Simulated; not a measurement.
# Which axis? Three views of Ba₃P₂S₈

Ba₃P₂S₈, trigonal, space group P3̄m1 (No. 164); a = 6.556 Å and c = 8.595 Å. The picture shows the structure after relaxing cell and atoms with PBEsol.

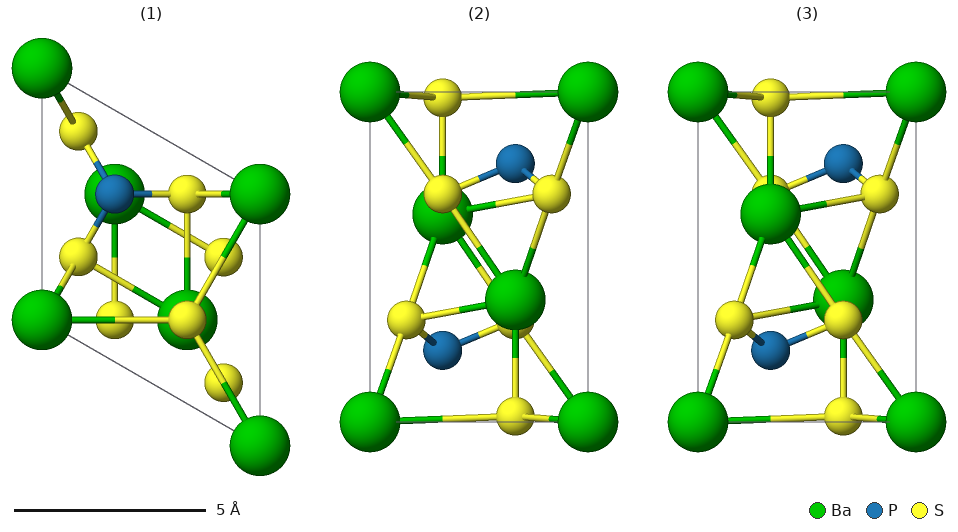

## Questions

1. Which panel looks down c?

## Answers

1. Panel (1). Down c the outline of a hexagonal cell is a rhombus with angles of 60° and 120°, 6.56 Å on a side. The other two show rectangles of 5.68 by 8.60 Å, since a and b make an angle of 120° and so one of them is seen foreshortened.

Atoms that lie behind one another merge in such a view: the 20 balls drawn show at 14 places down a, 14 places down b and 12 places down c.

The structure is taken as given: this run doesn't tell whether it is the form that the compound takes at room conditions.

The run (cell relaxation, PBEsol, Ba3P2S8, 13 atoms, k-mesh 5×5×3, cutoff 420 eV) took 22 s on 4 threads of Arm Neoverse V2, shared host.
